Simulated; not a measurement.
# Run report: AlAsH6O3, molecular dynamics (part 1 of 2)

- system: AlAsH6O3, SMILES [OH][Al-]([OH])([OH])[AsH3+]
- method: RKS r2SCAN/def2-SVP

The geometry comes from this level: PBE0-D4/def2-TZVP. Figures and captions count atoms from 1; the log counts them from 0 in places.

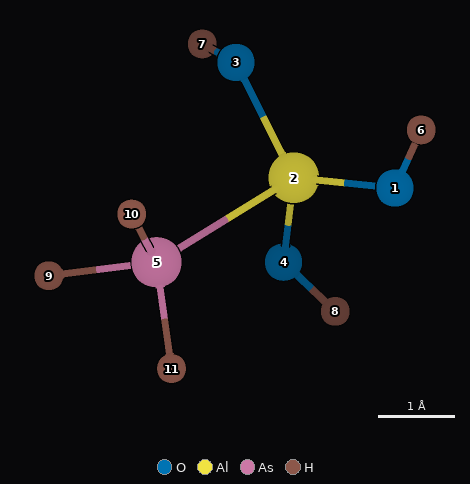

Figure 1. The starting structure (ball-and-stick view, seen at a tilt; atoms are numbered from 1 in the order of the input). Sticks mark near contacts.

The input
```yaml
crystal:
  periodic: [false, false, false]
  atoms:
    - {symbol: O, position_ang: [-1.982979, -0.183111, 0.564297]}
    - {symbol: Al, position_ang: [-0.331157, -0.599093, 0.704685]}
    - {symbol: O, position_ang: [0.570063, 0.068989, 1.994242]}
    - {symbol: O, position_ang: [0.199008, -2.071689, 0.018148]}
    - {symbol: As, position_ang: [0.583944, 1.012714, -1.206760]}
    - {symbol: H, position_ang: [-2.407191, 0.365321, 1.221719]}
    - {symbol: H, position_ang: [1.319929, -0.396426, 2.360282]}
    - {symbol: H, position_ang: [-0.421780, -2.674814, -0.386513]}
    - {symbol: H, position_ang: [2.052435, 1.024385, -1.550802]}
    - {symbol: H, position_ang: [0.415400, 2.506176, -1.080022]}
    - {symbol: H, position_ang: [0.067627, 0.890550, -2.618676]}
basis:
  gaussian: {orbitals: def2-SVP}
hamiltonian: {xc: {name: r2SCAN}}
md: {timestep: 1 fs, n_steps: 30, ensemble: nvt_nose_hoover, temperature: 500, initial_velocities: maxwell_boltzmann, seed: 771}
```

Machine: 8 threads of AMD EPYC, 180 GiB of memory available, shared host.

Launch command:
```bash
dft run in.yaml --threads 8 --pin off --events-out ev --progress --plain --max-ram 20889MiB
```

Output
```
Functional definition: r2SCAN
  name "r2SCAN"
  cite "Furness, Kaplan, Ning, Perdew & Sun, J. Phys. Chem. Lett. 11, 8208 (2020) doi:10.1021/acs.jpclett.0c02405"
  cite "Furness, Kaplan, Ning, Perdew & Sun, J. Phys. Chem. Lett. 11, 9248 (2020) doi:10.1021/acs.jpclett.0c03077"
  parent r2scan
  parameter k0 = 0.174
  parameter k1 = 0.065
  parameter a1 = 4.9479
  exchange = r2scan_x(k0 = k0, k1 = k1, a1 = a1)
  correlation = r2scan_c
1333 factors; their error is unknown
mean field evaluation 1: about -73648.1272 eV, gradient 9.4e1 eV
mean field evaluation 2: about -73531.5244 eV, gradient 2.3e2 eV
mean field evaluation 4: about -73663.0251 eV, gradient 1.2e1 eV
mean field evaluation 8: about -73663.2619 eV, gradient 1.4e-1 eV
mean field evaluation 16: about -73663.1943 eV, gradient 1.5e-4 eV
mean field -73663.19433877 eV, -2707.0724612434 hartree, gradient 1.1e-5 eV, S^2 0.000000; 0 other end points of the search recorded, 0 dependent functions left out
the calculation of the forces begins
reference -73663.19435153 eV, -2707.0724617123 hartree; 38, 38 occupied and 84, 84 virtual orbitals, 1333 factors
md step     0: t =     0.00 fs  T =   500.0 K  F+E_penalty+E_count = -73663.19433877 eV  E_kin = 0.581670 eV  conserved = -73662.61266878 eV  (29 SCF iters)
these checks for a lower state are left out or cut short: starts, cluster_reference, orbital_swaps, neighbouring_geometries, increment
1333 factors; their error is unknown
mean field -73663.13447594 eV, -2707.0702613249 hartree, gradient 2.3e-5 eV, S^2 0.000000; 0 other end points of the search recorded, 0 dependent functions left out
the calculation of the forces begins
reference -73663.13448870 eV, -2707.0702617937 hartree; 38, 38 occupied and 84, 84 virtual orbitals, 1333 factors
md step     1: t =     1.00 fs  T =   455.3 K  F+E_penalty+E_count = -73663.13447594 eV  E_kin = 0.529709 eV  conserved = -73662.60476821 eV  (29 SCF iters)
[... from here on the SCF iterations and repeated set-up lines of each step are left out, up to the last step ...]
md step     2: t =     2.00 fs  T =   392.0 K  F+E_penalty+E_count = -73663.05421442 eV  E_kin = 0.456062 eV  conserved = -73662.59816347 eV  (29 SCF iters)
md step     3: t =     3.00 fs  T =   381.9 K  F+E_penalty+E_count = -73663.04699488 eV  E_kin = 0.444330 eV  conserved = -73662.60270352 eV  (29 SCF iters)
md step     4: t =     4.00 fs  T =   385.0 K  F+E_penalty+E_count = -73663.05487113 eV  E_kin = 0.447942 eV  conserved = -73662.60701649 eV  (29 SCF iters)
md step     5: t =     5.00 fs  T =   349.7 K  F+E_penalty+E_count = -73663.01232207 eV  E_kin = 0.406762 eV  conserved = -73662.60571363 eV  (29 SCF iters)
md step     6: t =     6.00 fs  T =   296.8 K  F+E_penalty+E_count = -73662.94428741 eV  E_kin = 0.345313 eV  conserved = -73662.59920919 eV  (29 SCF iters)
md step     7: t =     7.00 fs  T =   293.0 K  F+E_penalty+E_count = -73662.94127950 eV  E_kin = 0.340884 eV  conserved = -73662.60073191 eV  (29 SCF iters)
md step     8: t =     8.00 fs  T =   317.1 K  F+E_penalty+E_count = -73662.97798033 eV  E_kin = 0.368860 eV  conserved = -73662.60959100 eV  (29 SCF iters)
md step     9: t =     9.00 fs  T =   284.3 K  F+E_penalty+E_count = -73662.93638107 eV  E_kin = 0.330765 eV  conserved = -73662.60624484 eV  (30 SCF iters)
md step    10: t =    10.00 fs  T =   225.7 K  F+E_penalty+E_count = -73662.85914891 eV  E_kin = 0.262561 eV  conserved = -73662.59737729 eV  (29 SCF iters)
md step    11: t =    11.00 fs  T =   230.7 K  F+E_penalty+E_count = -73662.86684282 eV  E_kin = 0.268423 eV  conserved = -73662.59938106 eV  (29 SCF iters)
md step    12: t =    12.00 fs  T =   286.2 K  F+E_penalty+E_count = -73662.93734908 eV  E_kin = 0.332939 eV  conserved = -73662.60559938 eV  (29 SCF iters)
md step    13: t =    13.00 fs  T =   319.9 K  F+E_penalty+E_count = -73662.97825296 eV  E_kin = 0.372161 eV  conserved = -73662.60757894 eV  (29 SCF iters)
md step    14: t =    14.00 fs  T =   308.6 K  F+E_penalty+E_count = -73662.96069249 eV  E_kin = 0.359035 eV  conserved = -73662.60347976 eV  (30 SCF iters)
md step    15: t =    15.00 fs  T =   301.7 K  F+E_penalty+E_count = -73662.94851907 eV  E_kin = 0.351011 eV  conserved = -73662.59968469 eV  (29 SCF iters)
md step    16: t =    16.00 fs  T =   329.3 K  F+E_penalty+E_count = -73662.98750738 eV  E_kin = 0.383063 eV  conserved = -73662.60701526 eV  (29 SCF iters)
md step    17: t =    17.00 fs  T =   322.9 K  F+E_penalty+E_count = -73662.98188654 eV  E_kin = 0.375632 eV  conserved = -73662.60926018 eV  (30 SCF iters)
md step    18: t =    18.00 fs  T =   261.4 K  F+E_penalty+E_count = -73662.90125404 eV  E_kin = 0.304078 eV  conserved = -73662.60059710 eV  (29 SCF iters)
md step    19: t =    19.00 fs  T =   230.0 K  F+E_penalty+E_count = -73662.86191662 eV  E_kin = 0.267523 eV  conserved = -73662.59819038 eV  (30 SCF iters)
md step    20: t =    20.00 fs  T =   257.7 K  F+E_penalty+E_count = -73662.90016703 eV  E_kin = 0.299769 eV  conserved = -73662.60460003 eV  (29 SCF iters)
md step    21: t =    21.00 fs  T =   277.0 K  F+E_penalty+E_count = -73662.92586519 eV  E_kin = 0.322221 eV  conserved = -73662.60832080 eV  (29 SCF iters)
md step    22: t =    22.00 fs  T =   240.0 K  F+E_penalty+E_count = -73662.87984055 eV  E_kin = 0.279229 eV  conserved = -73662.60577523 eV  (30 SCF iters)
md step    23: t =    23.00 fs  T =   182.8 K  F+E_penalty+E_count = -73662.80553341 eV  E_kin = 0.212619 eV  conserved = -73662.59850340 eV  (30 SCF iters)
md step    24: t =    24.00 fs  T =   177.7 K  F+E_penalty+E_count = -73662.80192106 eV  E_kin = 0.206669 eV  conserved = -73662.60123032 eV  (30 SCF iters)
md step    25: t =    25.00 fs  T =   197.6 K  F+E_penalty+E_count = -73662.83202055 eV  E_kin = 0.229916 eV  conserved = -73662.60851750 eV  (29 SCF iters)
md step    26: t =    26.00 fs  T =   174.9 K  F+E_penalty+E_count = -73662.80017227 eV  E_kin = 0.203479 eV  conserved = -73662.60356459 eV  (29 SCF iters)
md step    27: t =    27.00 fs  T =   155.7 K  F+E_penalty+E_count = -73662.77107732 eV  E_kin = 0.181135 eV  conserved = -73662.59724690 eV  (29 SCF iters)
md step    28: t =    28.00 fs  T =   202.8 K  F+E_penalty+E_count = -73662.83030702 eV  E_kin = 0.235880 eV  conserved = -73662.60223150 eV  (29 SCF iters)
md step    29: t =    29.00 fs  T =   267.3 K  F+E_penalty+E_count = -73662.91110503 eV  E_kin = 0.310966 eV  conserved = -73662.60863319 eV  (29 SCF iters)
these checks for a lower state are left out or cut short: starts, cluster_reference, orbital_swaps, neighbouring_geometries, increment
1333 factors; their error is unknown
mean field -73662.91662238 eV, -2707.0622553544 hartree, gradient 6.6e-6 eV, S^2 0.000000; 0 other end points of the search recorded, 0 dependent functions left out
the calculation of the forces begins
reference -73662.91663531 eV, -2707.0622558293 hartree; 38, 38 occupied and 84, 84 virtual orbitals, 1333 factors
1333 factors; their error is unknown
mean field evaluation 256: about -73662.9467 eV, gradient 4.5e0 eV
mean field -73662.91662238 eV, -2707.0622553544 hartree, gradient 6.7e-6 eV, S^2 0.000000; 1 other end points of the search recorded, 0 dependent functions left out
the calculation of the forces begins
reference -73662.91663531 eV, -2707.0622558293 hartree; 38, 38 occupied and 84, 84 virtual orbitals, 1333 factors
md step    30: t =    30.00 fs  T =   273.1 K  F+E_penalty+E_count = -73662.91662238 eV  E_kin = 0.317718 eV  conserved = -73662.60822251 eV  (29 SCF iters)
```

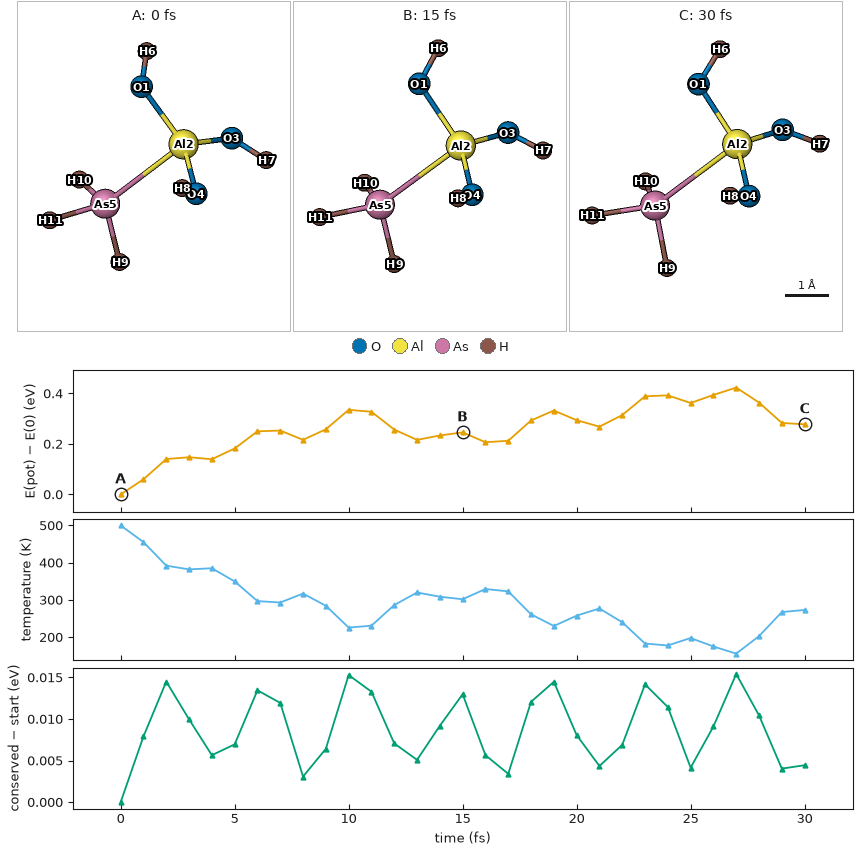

Figure 2. Frames of the molecular dynamics (ball-and-stick, seen at a tilt) above the curves, on which the letters mark them. The trajectory kept here has 31 frames over 30 fs. The temperature starts at 500 K, ranges from 156 to 500 K and averages 241 K over the second half. The potential energy ends 0.278 eV above its first value. The conserved quantity stays within 0.015 eV. After an unweighted best fit of the last frame on the first, the root-mean-square displacement is 0.28 Å, and H7 has moved furthest (0.46 Å).

```
Total energy: -73662.91663531 eV, -2707.0622558293 hartree
Atom 0 at    -1.939708    -0.139683     0.717046 Å, force    -1.579851     0.310101     0.875900 eV/Å
Atom 1 at    -0.335351    -0.661839     0.728812 Å, force     0.827866    -0.879983    -0.618347 eV/Å
Atom 2 at     0.393666     0.090038     2.070420 Å, force     0.234097     0.063322    -0.010069 eV/Å
Atom 3 at     0.227046    -2.148994    -0.013963 Å, force    -0.615001     0.345496     0.017177 eV/Å
Atom 4 at     0.605410     1.036767    -1.264667 Å, force    -0.180533    -0.753229    -0.051999 eV/Å
Atom 5 at    -2.273694     0.065164     1.627203 Å, force     0.393556    -0.159039    -1.272869 eV/Å
Atom 6 at     1.106483    -0.183150     2.638185 Å, force     0.386203    -0.158010     0.129654 eV/Å
Atom 7 at    -0.339014    -2.719633    -0.570865 Å, force     0.418831     0.582895     0.545137 eV/Å
Atom 8 at     2.026383     0.835822    -1.768196 Å, force    -0.080269     0.259541     0.206474 eV/Å
Atom 9 at     0.638266     2.449174    -0.808843 Å, force     0.316281     0.529316     0.103404 eV/Å
Atom 10 at     0.052701     1.363223    -2.637158 Å, force    -0.121180    -0.140411     0.075538 eV/Å
Dipole moment:     0.292343     0.248354    -0.312256 e Å
```

Trajectory as extended XYZ (Å, eV, eV/Å), 31 frames, from step=0 to step=30
```
11
Properties=species:S:1:pos:R:3:forces:R:3 step=0 time_fs=0.0 energy=-73663.19434 temperature=500.0
O    -1.9830   -0.1831    0.5643   -0.0801  -0.0864  -0.2196
Al   -0.3312   -0.5991    0.7047    0.0249   0.0425  -0.0501
O     0.5701    0.0690    1.9942   -0.0903   0.2301   0.0410
O     0.1990   -2.0717    0.0181    0.2499  -0.0020   0.0099
As    0.5839    1.0127   -1.2068   -0.0690  -0.1212   0.1451
H    -2.4072    0.3653    1.2217   -0.1688   0.1777   0.1953
H     1.3199   -0.3964    2.3603    0.2514  -0.1250   0.1417
H    -0.4218   -2.6748   -0.3865   -0.1760  -0.2189  -0.1413
H     2.0524    1.0244   -1.5508    0.0462   0.0235  -0.0363
H     0.4154    2.5062   -1.0800    0.0106   0.0577  -0.0262
H     0.0676    0.8905   -2.6187    0.0012   0.0221  -0.0596
11
Properties=species:S:1:pos:R:3:forces:R:3 step=1 time_fs=1.0 energy=-73663.13448 temperature=455.3
O    -1.9866   -0.1788    0.5709    0.7863  -0.9500  -1.2379
Al   -0.3279   -0.6053    0.7031   -0.1764   0.2508   0.0559
O     0.5630    0.0750    2.0007    1.1215  -0.6034   0.5832
O     0.1973   -2.0735    0.0169    0.5915   0.2160   0.1848
As    0.5842    1.0137   -1.2093    0.3421  -0.5347   0.0197
H    -2.3941    0.3385    1.2301   -0.8156   0.9840   1.2180
H     1.3329   -0.4142    2.3805   -1.0082   0.6546  -0.4974
H    -0.4038   -2.6781   -0.3949   -0.4771  -0.5254  -0.3462
H     2.0763    1.0445   -1.5409   -0.3311  -0.0807  -0.0239
H     0.4552    2.4861   -1.0673   -0.1355   0.5250   0.0138
H     0.0498    0.8982   -2.6215    0.1025   0.0639   0.0301
11
Properties=species:S:1:pos:R:3:forces:R:3 step=2 time_fs=2.0 energy=-73663.05421 temperature=392.0
O    -1.9898   -0.1751    0.5768    1.1092  -1.1668  -1.5340
Al   -0.3247   -0.6115    0.7015   -0.3580   0.4764   0.1895
O     0.5566    0.0807    2.0075    1.6750  -1.0723   0.7885
O     0.1959   -2.0752    0.0158    0.6371   0.1253   0.1549
As    0.5845    1.0146   -1.2117    0.6518  -0.8604  -0.0743
H    -2.3888    0.3210    1.2501   -0.9490   1.1426   1.5043
H     1.3363   -0.4258    2.3959   -1.6085   1.0545  -0.8118
H    -0.3903   -2.6863   -0.4067   -0.4743  -0.5241  -0.3470
H     2.0971    1.0638   -1.5311   -0.6239  -0.1850  -0.0319
H     0.4937    2.4710   -1.0545   -0.2539   0.9059   0.0533
H     0.0331    0.9065   -2.6239    0.1944   0.1039   0.1085
11
Properties=species:S:1:pos:R:3:forces:R:3 step=3 time_fs=3.0 energy=-73663.04699 temperature=381.9
O    -1.9924   -0.1720    0.5817    0.7565  -0.6223  -0.7914
Al   -0.3216   -0.6174    0.7001   -0.5185   0.7223   0.3533
O     0.5513    0.0858    2.0148    1.5482  -1.1452   0.6279
O     0.1950   -2.0768    0.0148    0.4074  -0.2808  -0.0944
As    0.5849    1.0153   -1.2142    0.8374  -0.9837  -0.1040
H    -2.3926    0.3146    1.2845   -0.4416   0.5399   0.7349
H     1.3243   -0.4272    2.4036   -1.5237   1.0363  -0.7739
H    -0.3814   -2.6996   -0.4217   -0.1891  -0.2047  -0.1272
H     2.1119    1.0813   -1.5217   -0.8041  -0.2811  -0.0613
H     0.5297    2.4646   -1.0411   -0.3410   1.0800   0.0759
H     0.0181    0.9158   -2.6254    0.2686   0.1393   0.1601
11
Properties=species:S:1:pos:R:3:forces:R:3 step=4 time_fs=4.0 energy=-73663.05487 temperature=385.0
O    -1.9944   -0.1694    0.5861    0.1953   0.1059   0.3202
Al   -0.3187   -0.6231    0.6987   -0.6634   0.9749   0.5307
O     0.5469    0.0901    2.0224    0.7647  -0.8054   0.1078
O     0.1943   -2.0786    0.0137    0.1063  -0.7814  -0.4190
As    0.5854    1.0160   -1.2168    0.9060  -0.8489  -0.0497
H    -2.4007    0.3132    1.3259    0.2497  -0.2454  -0.4124
H     1.2976   -0.4187    2.4039   -0.7757   0.5867  -0.3848
H    -0.3743   -2.7149   -0.4380    0.1675   0.2212   0.1728
H     2.1189    1.0961   -1.5129   -0.8646  -0.3625  -0.1089
H     0.5625    2.4685   -1.0270   -0.4053   0.9873   0.0681
H     0.0058    0.9264   -2.6253    0.3194   0.1675   0.1753
11
Properties=species:S:1:pos:R:3:forces:R:3 step=5 time_fs=5.0 energy=-73663.01232 temperature=349.7
O    -1.9964   -0.1667    0.5908   -0.1543   0.5537   1.1176
Al   -0.3160   -0.6285    0.6975   -0.7963   1.2079   0.6941
O     0.5429    0.0940    2.0302   -0.5650  -0.0810  -0.7102
O     0.1936   -2.0808    0.0123   -0.0737  -1.1287  -0.6484
As    0.5860    1.0165   -1.2193    0.8746  -0.4976   0.0891
H    -2.4063    0.3096    1.3634    0.7192  -0.7476  -1.2427
H     1.2636   -0.4047    2.4005    0.5251  -0.2535   0.3045
H    -0.3656   -2.7280   -0.4526    0.3930   0.5174   0.3873
H     2.1177    1.1075   -1.5051   -0.8078  -0.4245  -0.1702
H     0.5914    2.4819   -1.0123   -0.4589   0.6669   0.0282
H    -0.0036    0.9387   -2.6236    0.3441   0.1870   0.1508
11
Properties=species:S:1:pos:R:3:forces:R:3 step=6 time_fs=6.0 energy=-73662.94429 temperature=296.8
O    -1.9984   -0.1636    0.5961   -0.1694   0.6197   1.3677
Al   -0.3137   -0.6334    0.6966   -0.9156   1.3914   0.8178
O     0.5386    0.0978    2.0375   -1.8316   0.6565  -1.4966
O     0.1929   -2.0837    0.0106   -0.0485  -1.1830  -0.6814
As    0.5867    1.0170   -1.2218    0.7541  -0.0422   0.2948
H    -2.4051    0.2987    1.3891    0.8513  -0.8636  -1.5138
H     1.2346   -0.3930    2.4000    1.7679  -1.0938   0.9773
H    -0.3531   -2.7362   -0.4635    0.3958   0.5531   0.4185
H     2.1088    1.1148   -1.4990   -0.6392  -0.4640  -0.2410
H     0.6160    2.5017   -0.9973   -0.5073   0.2289  -0.0327
H    -0.0096    0.9527   -2.6204    0.3425   0.1972   0.0894
11
Properties=species:S:1:pos:R:3:forces:R:3 step=7 time_fs=7.0 energy=-73662.94128 temperature=293.0
O    -2.0006   -0.1602    0.6023    0.1457   0.3348   1.0263
Al   -0.3116   -0.6379    0.6959   -1.0153   1.5044   0.8880
O     0.5332    0.1020    2.0438   -1.9817   0.6805  -1.6734
O     0.1922   -2.0874    0.0085    0.1752  -0.9228  -0.4963
As    0.5876    1.0175   -1.2243    0.5486   0.3998   0.5389
H    -2.3957    0.2796    1.4002    0.6494  -0.6228  -1.1787
H     1.2225   -0.3918    2.4088    1.8974  -1.1916   1.0653
H    -0.3369   -2.7391   -0.4704    0.1804   0.3092   0.2459
H     2.0937    1.1177   -1.4951   -0.3695  -0.4801  -0.3171
H     0.6356    2.5236   -0.9826   -0.5473  -0.2103  -0.0987
H    -0.0123    0.9686   -2.6163    0.3172   0.1988  -0.0003
11
Properties=species:S:1:pos:R:3:forces:R:3 step=8 time_fs=8.0 energy=-73662.97798 temperature=317.1
O    -2.0026   -0.1566    0.6090    0.7436  -0.2383   0.0973
Al   -0.3099   -0.6417    0.6956   -1.0893   1.5453   0.9075
O     0.5266    0.1066    2.0492   -0.9010  -0.1257  -1.1476
O     0.1915   -2.0916    0.0060    0.5111  -0.4471  -0.1572
As    0.5885    1.0180   -1.2267    0.2701   0.7506   0.7887
H    -2.3801    0.2546    1.4000    0.1527  -0.0858  -0.2440
H     1.2285   -0.4020    2.4279    0.7977  -0.4281   0.4751
H    -0.3189   -2.7390   -0.4750   -0.1632  -0.1181  -0.0669
H     2.0751    1.1160   -1.4943   -0.0232  -0.4743  -0.3931
H     0.6501    2.5436   -0.9688   -0.5722  -0.5717  -0.1559
H    -0.0120    0.9864   -2.6122    0.2734   0.1931  -0.1039
11
Properties=species:S:1:pos:R:3:forces:R:3 step=9 time_fs=9.0 energy=-73662.93638 temperature=284.3
O    -2.0043   -0.1531    0.6158    1.4394  -0.9032  -1.1498
Al   -0.3086   -0.6451    0.6956   -1.1345   1.5312   0.8924
O     0.5194    0.1112    2.0539    0.3928  -1.0696  -0.4596
O     0.1912   -2.0960    0.0035    0.7894   0.0085   0.1692
As    0.5894    1.0186   -1.2290   -0.0453   0.9774   1.0089
H    -2.3630    0.2287    1.3975   -0.4659   0.5524   1.0130
H     1.2422   -0.4163    2.4515   -0.5117   0.4923  -0.2608
H    -0.3025   -2.7400   -0.4802   -0.4571  -0.5003  -0.3542
H     2.0563    1.1097   -1.4972    0.3502  -0.4513  -0.4607
H     0.6590    2.5581   -0.9566   -0.5762  -0.8181  -0.1963
H    -0.0091    1.0061   -2.6092    0.2190   0.1809  -0.2021
```

Timing: the run behind this (11 atoms in its input) took 2.3 min of wall time on 8 threads of AMD EPYC. The machine was shared, so the time is rough. The program was a development build.
